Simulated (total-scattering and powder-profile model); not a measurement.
# K₂LiAlH₆ on a powder diffractometer, simulated

K₂LiAlH₆ in the cubic space group Fm3̄m, with a = 7.761 Å (computed by DFT). The scan is simulated, not measured: kinematic lines for X-rays of 0.4959 Å, an instrument's peak width, crystallites of 25 nm and a microstrain of 0.1 %, a background and counting noise; each point is the mean of six steps.

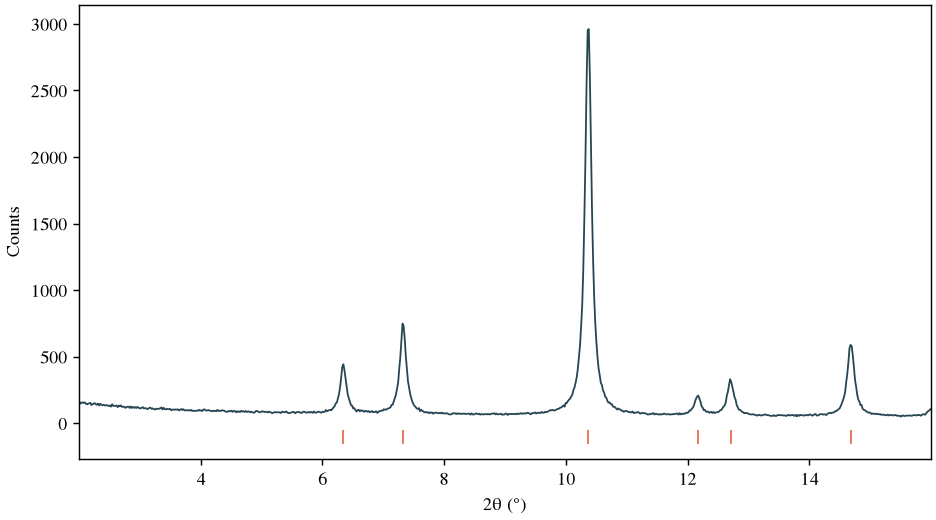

The ticks mark the lines that reach 0.4 % of the strongest; all six that reach 3 % of the strongest form maxima of their own. The highest peak, at 10.37°, is (220) with d = 2.744 Å. Between the peaks the scan holds about 60 counts, which scatter by about 3 by chance, so lines under some 0.3 % of the highest peak are lost in noise.
